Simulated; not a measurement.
# Relaxation around a C vacancy in MgAl₂C₂

A C vacancy in MgAl₂C₂, a crystal with space group P3̄m1: charge state +1, in a supercell of 89 atoms whose total spin moment was set to 1 μB. The atoms were relaxed with r²SCAN.

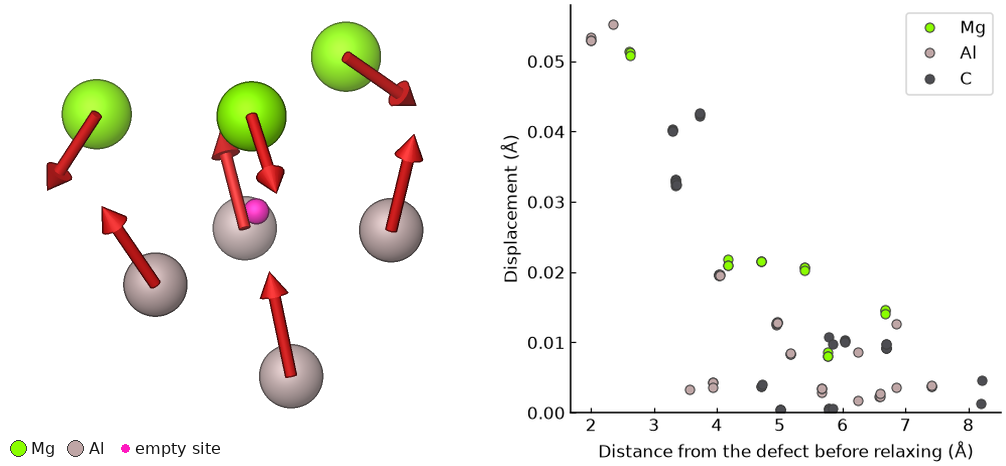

Left: the surroundings of the defect before relaxing, with arrows 27 times as long as the displacements. Right: how far each atom moves.

The nearest neighbours of the empty site are three Al. Their distance from it grows from 1.99 to 2.00 Å on average. Most of their motion is sideways. The largest displacement is 0.06 Å; beyond 5.1 Å, half the shortest distance between a defect and its periodic image, no atom moves by more than 0.03 Å.

Measured cost: 88 s on 4 threads of Intel Xeon 6975P-C (Granite Rapids), shared host (relaxation of atoms, from a saved state, r2SCAN, spin-polarised, Mg18Al36C35, 89 atoms, charge +1, k-mesh 1×1×1, cutoff 500 eV). The earlier runs whose files it reads are not counted.
